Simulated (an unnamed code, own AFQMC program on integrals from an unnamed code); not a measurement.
# BH2O (doublet): AFQMC on the coupled-cluster ladder at angle O2–B1–H3 = 161.9°, cc-pVDZ, part 2 of 2

unnamed code, Gaussian basis, and an in-house AFQMC program on its integrals; all values are calculated; cc-pVDZ, frozen cores. Earlier steps stand in the parts before.

### Step 8. CCSD(T) on UHF

File in.yaml:

```yaml
crystal:
  periodic: [false, false, false]
  atoms:
    - {symbol: B, position_ang: [0.000000, 0.057895, 0.758622]}
    - {symbol: O, position_ang: [0.000000, -0.012939, -0.572547]}
    - {symbol: H, position_ang: [0.000000, 0.491032, 1.878449]}
    - {symbol: H, position_ang: [0.000000, -0.906615, -0.927067]}
basis:
  gaussian: {orbitals: cc-pVDZ}
magnetization: {spin_polarized: true, initial_magnetization: 1}
correlation: {method: ccsd_t, electrons: outside_noble_gas, hamiltonian_folder: ham}
```

Command:

```bash
dft run in.yaml --threads 1 --pin off --events-out ev --progress --plain --max-ram 1382MiB
```

Log:

```text
Functional definition: HF
  name "HF"
  cite "Fock, Z. Phys. 61, 126 (1930) doi:10.1007/BF01340294"
  parent pbe
  exchange = exact_x
  correlation = 0
346 factors; integrals over basis functions are off by at most 1.4e-3 eV
mean field evaluation 1: about -2737.0657 eV, gradient 2.0e1 eV
mean field evaluation 2: about -2737.0671 eV, gradient 2.0e1 eV
mean field evaluation 4: about -2738.9978 eV, gradient 2.3e0 eV
mean field evaluation 8: about -2739.1406 eV, gradient 2.4e-1 eV
mean field evaluation 16: about -2739.0947 eV, gradient 1.0e0 eV
mean field evaluation 32: about -2738.1701 eV, gradient 7.5e-1 eV
mean field evaluation 64: about -2735.4235 eV, gradient 7.7e-3 eV
mean field evaluation 96: about -2739.1423 eV, gradient 9.4e-2 eV
mean field -2739.14259365 eV, -100.6616336590 hartree, gradient 3.2e-6 eV, S^2 0.757692; 4 other end points of the search recorded, 0 dependent functions left out
determinant -2739.14259365 eV, -100.6616336590 hartree, with singles and doubles -2746.58259094 eV, -100.9350485165 hartree
determinant -2738.08003790 eV, -100.6225854555 hartree, with singles and doubles -2745.50004111 eV, -100.8952655440 hartree
2 core orbitals not correlated: weight in the atoms' cores, before any rotation towards them, 1.000 or more for the frozen orbitals, at most 0.000 for the correlated occupied ones
reference -2739.14259365 eV, -100.6616336590 hartree; 6, 5 occupied and 30, 31 virtual orbitals, 346 factors
second order -6.94704100 eV of doubles, -0.00000000 eV of singles
cycle   1  -7.44001525 eV  change   -1.8e-5 eV  update   6.6e-4
cycle   2  -7.44003284 eV  change   -1.8e-5 eV  update   4.9e-4
cycle   3  -7.43994303 eV  change    9.0e-5 eV  update   2.0e-4
cycle   4  -7.44002977 eV  change   -8.7e-5 eV  update   9.4e-5
cycle   5  -7.44013454 eV  change   -1.0e-4 eV  update   3.3e-5
cycle   6  -7.44011571 eV  change    1.9e-5 eV  update   1.5e-5
cycle   7  -7.44009014 eV  change    2.6e-5 eV  update   5.3e-6
cycle   8  -7.44008808 eV  change    2.1e-6 eV  update   1.4e-6
perturbative correction -0.17203603 eV, -0.0063222074 hartree
Total energy: -2746.75471776 eV, -100.9413740603 hartree
```

Run time: 1.4 s. Hardware: 1 thread of Arm Neoverse V1, shared host.

From the report: ⟨S²⟩ of the determinant 0.758 (pure doublet: 0.75); correlation -7.6121 eV; T1 0.017; largest double amplitude 0.04.

This run also writes the integrals to the folder ham.

### Step 9. CCSDT(Q) on UHF

in.yaml: that of step 8 with these lines changed.

```diff
@@ -10,2 +10,2 @@
 magnetization: {spin_polarized: true, initial_magnetization: 1}
-correlation: {method: ccsd_t, electrons: outside_noble_gas, hamiltonian_folder: ham}
+correlation: {method: ccsdt_q, electrons: outside_noble_gas}
```

The command is unchanged.

Log:

```text
Functional definition: HF
  name "HF"
  cite "Fock, Z. Phys. 61, 126 (1930) doi:10.1007/BF01340294"
  parent pbe
  exchange = exact_x
  correlation = 0
659 factors; integrals over basis functions are off by at most 2.0e-7 eV
mean field evaluation 1: about -2737.0657 eV, gradient 2.0e1 eV
mean field evaluation 2: about -2737.0671 eV, gradient 2.0e1 eV
mean field evaluation 4: about -2738.9978 eV, gradient 2.3e0 eV
mean field evaluation 8: about -2739.1406 eV, gradient 2.4e-1 eV
mean field evaluation 16: about -2739.0947 eV, gradient 1.0e0 eV
mean field evaluation 32: about -2738.1701 eV, gradient 7.4e-1 eV
mean field evaluation 64: about -2735.4236 eV, gradient 7.7e-3 eV
mean field evaluation 96: about -2739.1423 eV, gradient 9.4e-2 eV
mean field -2739.14262386 eV, -100.6616347694 hartree, gradient 3.2e-6 eV, S^2 0.757692; 4 other end points of the search recorded, 0 dependent functions left out
determinant -2739.14262386 eV, -100.6616347694 hartree, with singles and doubles -2746.58261905 eV, -100.9350495496 hartree
determinant -2738.08008163 eV, -100.6225870624 hartree, with singles and doubles -2745.50008104 eV, -100.8952670116 hartree
2 core orbitals not correlated: weight in the atoms' cores, before any rotation towards them, 1.000 or more for the frozen orbitals, at most 0.000 for the correlated occupied ones
reference -2739.14262386 eV, -100.6616347694 hartree; 6, 5 occupied and 30, 31 virtual orbitals, 659 factors
second order -6.94706540 eV of doubles, -0.00000000 eV of singles
cycle   1  -7.17294727 eV  change   -2.3e-1 eV  update   7.7e-2
cycle   2  -7.45964039 eV  change   -2.9e-1 eV  update   3.4e-2
cycle   3  -7.64044705 eV  change   -1.8e-1 eV  update   2.0e-2
cycle   4  -7.62787727 eV  change    1.3e-2 eV  update   6.2e-3
cycle   5  -7.62402197 eV  change    3.9e-3 eV  update   3.2e-3
cycle   6  -7.62625300 eV  change   -2.2e-3 eV  update   1.3e-3
cycle   7  -7.62668585 eV  change   -4.3e-4 eV  update   7.0e-4
cycle   8  -7.62651871 eV  change    1.7e-4 eV  update   3.7e-4
cycle   9  -7.62653094 eV  change   -1.2e-5 eV  update   2.0e-4
cycle  10  -7.62654707 eV  change   -1.6e-5 eV  update   8.3e-5
cycle  11  -7.62654184 eV  change    5.2e-6 eV  update   4.7e-5
cycle  12  -7.62656575 eV  change   -2.4e-5 eV  update   3.0e-5
cycle  13  -7.62656467 eV  change    1.1e-6 eV  update   1.4e-5
cycle  14  -7.62657098 eV  change   -6.3e-6 eV  update   6.9e-6
cycle  15  -7.62657483 eV  change   -3.9e-6 eV  update   3.2e-6
cycle  16  -7.62657398 eV  change    8.5e-7 eV  update   1.8e-6
cycle  17  -7.62657466 eV  change   -6.8e-7 eV  update   9.5e-7
perturbative correction -0.01725155 eV, -0.0006339827 hartree
Total energy: -2746.78645007 eV, -100.9425402015 hartree
```

Wall time 19 s (1 thread of Arm Neoverse V1, shared host); peak memory 0.33 GiB.

From the report: ⟨S²⟩ of the determinant 0.758 (pure doublet: 0.75); correlation -7.6438 eV; T1 0.017; largest double amplitude 0.05.

### Step 10. Phaseless AFQMC, single-determinant trial on UHF

It reads the integrals that the CCSD(T) run on this determinant wrote.

Command:

```bash
afqmc ham --method phaseless --trial hf --walkers 120 --populations 1 --least-time 40 --time-step 0.005 --steps-per-block 20 --equilibration-blocks 112 --max-blocks 600 --target-error 0.0012000000000000001 --factor-cut 1e-05 --start spin_pure --seed 8908 --taylor-order 6
```

Log:

```text
orbitals 36  electrons 6 5  factors 275 of 346
reference energy -100.66163366 Eh
CCSD correlation -0.27341818 Eh in 13 cycles, weight of the determinant in the CISD state 0.9086
energy of the start -100.661796 Eh
 block  time / (1/Eh)  mean weight  energy / Eh
     1     0.100  1.0015  -100.743980
     2     0.200  1.0024  -100.807368
     3     0.300  1.0017  -100.836761
     4     0.400  1.0012  -100.869486
     5     0.500  1.0054  -100.909147
     6     0.600  1.0014  -100.924532
     7     0.700  1.0024  -100.910179
     8     0.800  1.0024  -100.926145
     9     0.900  0.9998  -100.927128
    10     1.000  1.0004  -100.938489
    18     1.800  0.9979  -100.939464
    35     3.500  1.0007  -100.942171
    52     5.200  1.0006  -100.912896
    69     6.900  1.0000  -100.948380
    86     8.600  1.0010  -100.931888
   103    10.300  1.0004  -100.971054
   120    12.000  1.0007  -100.950402
   137    13.700  1.0008  -100.960878
   154    15.400  0.9962  -100.920521
   171    17.100  1.0020  -100.952141
   188    18.800  1.0004  -100.932014
   205    20.500  1.0015  -100.975838
   222    22.200  0.9996  -100.926686
   239    23.900  0.9998  -100.945298
   256    25.600  1.0017  -100.958674
   273    27.300  1.0020  -100.906281
   290    29.000  1.0005  -100.935631
   307    30.700  1.0025  -100.904658
   324    32.400  1.0009  -100.933488
   341    34.100  1.0022  -100.965067
   358    35.800  0.9991  -100.948458
   375    37.500  0.9993  -100.940556
   392    39.200  1.0022  -100.948147
   409    40.900  1.0004  -100.910239
   426    42.600  1.0012  -100.946858
   443    44.300  0.9998  -100.929242
   460    46.000  1.0012  -100.938452
   477    47.700  0.9991  -100.968314
   494    49.400  0.9988  -100.946176
   511    51.100  1.0011  -100.952421
   528    52.800  0.9989  -100.930803
   545    54.500  1.0012  -100.937613
   562    56.200  1.0000  -100.899008
   579    57.900  1.0021  -100.940950
   596    59.600  0.9998  -100.892955
   613    61.300  1.0000  -100.925602
   630    63.000  0.9975  -100.928247
   647    64.700  0.9982  -100.921695
   664    66.400  0.9984  -100.941926
   681    68.100  1.0007  -100.922946
   698    69.800  0.9992  -100.920919
blocks merged  error / Eh  count
     1  0.000959  600
     2  0.001241  300
     4  0.001599  150
     8  0.002028  75
    16  0.002242  37
    32  0.002349  18
    64  0.002592  9
energy -100.942796 +/- 0.002349 Eh
```

Hardware: 1 thread of Arm Neoverse V1, shared host.

Energy -2746.7934 ± 0.0639 eV. Caveats: constraint bias not in the error; error above the target.

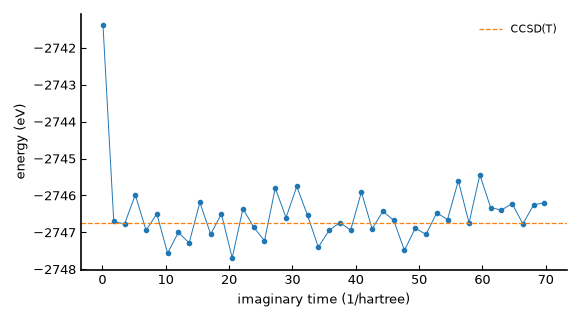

Block energies along the walk.

### Step 11. Free-projection AFQMC, CISD trial on UHF

It reads the integrals that the CCSD(T) run on this determinant wrote.

Command:

```bash
afqmc ham --method free --trial cisd --walkers 60 --time-step 0.03 --max-blocks 80 --target-error 0.0004 --factor-cut 1e-05 --seed 2638 --times 0,0.21,0.42,0.81,1.2,1.8,2.4,3 --taylor-order 8
```

Log:

```text
orbitals 36  electrons 6 5  factors 275 of 346
reference energy -100.66163366 Eh
CCSD correlation -0.27341818 Eh in 13 cycles, weight of the determinant in the CISD state 0.9086
repeat  energy at the last time / Eh  error
    10  -100.942862  0.001614
    20  -100.943076  0.000980
    30  -100.944422  0.000938
    40  -100.943636  0.000961
    50  -100.942633  0.000826
    60  -100.942625  0.000734
    70  -100.942820  0.000732
    80  -100.943048  0.000699
time / (1/Eh)  energy / Eh  error  mean overlap
  0.00  -100.935395  0.000230  1.1018
  0.21  -100.939741  0.000270  1.0940
  0.42  -100.941109  0.000275  1.0939
  0.81  -100.941753  0.000357  1.1148
  1.20  -100.942179  0.000378  1.1208
  1.80  -100.942657  0.000474  1.1280
  2.40  -100.942663  0.000518  1.1539
  3.00  -100.943048  0.000699  1.1548
energy -100.943048 +/- 0.000699 Eh
```

Hardware: 1 thread of Arm Neoverse V1, shared host.

Energy -2746.8003 ± 0.0190 eV. Caveats: remainder of the start not in the error; error above the target.

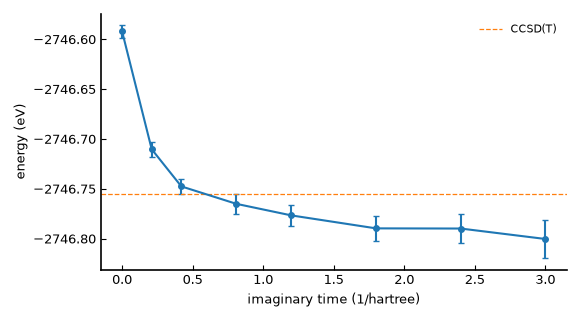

Energy against projection time, with error bars.

### Step 12. AFQMC on the ladder

On the UHF determinant, counted from CCSDT(Q) (a yardstick, not exact):

```
                                                             level  energy (eV)  from CCSDT(Q) (kcal/mol)  statistical error (kcal/mol)
                                                                HF   -2739.1426                   +176.27                                       
                                                               MP2   -2746.0896                    +16.07                                       
                                                              CCSD   -2746.5827                     +4.70                                       
                                                           CCSD(T)   -2746.7547                     +0.73                                       
                                                          CCSDT(Q)   -2746.7865                      0.00                                       
Phaseless AFQMC, single-determinant trial, step 0.005, 120 walkers   -2746.7934                     -0.16                          1.47
          Free-projection AFQMC, CISD trial, step 0.03, 60 walkers   -2746.8003                     -0.32                          0.44
```

The functionals' totals stand on their own zeros and serve differences with other points: PBE -2750.630 eV; r2SCAN -2752.579 eV; PBE0 -2750.842 eV; B3LYP -2754.202 eV; wB97M-V -2752.873 eV; B2PLYP -2751.413 eV.

### Step 13. What came out

What follows sums up all 2 parts.

| quantity | value |
| --- | --- |
| CCSD(T) on UHF from CCSDT(Q) | +0.73 kcal/mol |
| Phaseless AFQMC, single-determinant trial on UHF from CCSDT(Q) | -0.16 ± 1.47 kcal/mol |
| Free-projection AFQMC, CISD trial on UHF from CCSDT(Q) | -0.32 ± 0.44 kcal/mol |

**Reading.** Free projection has no constraint; at the last time it gives -0.32 ± 0.44 kcal/mol, and from a start that isn't spin pure other spins can mix in. Error bars are statistical and leave out the constraint, the time step and what remains of the start.
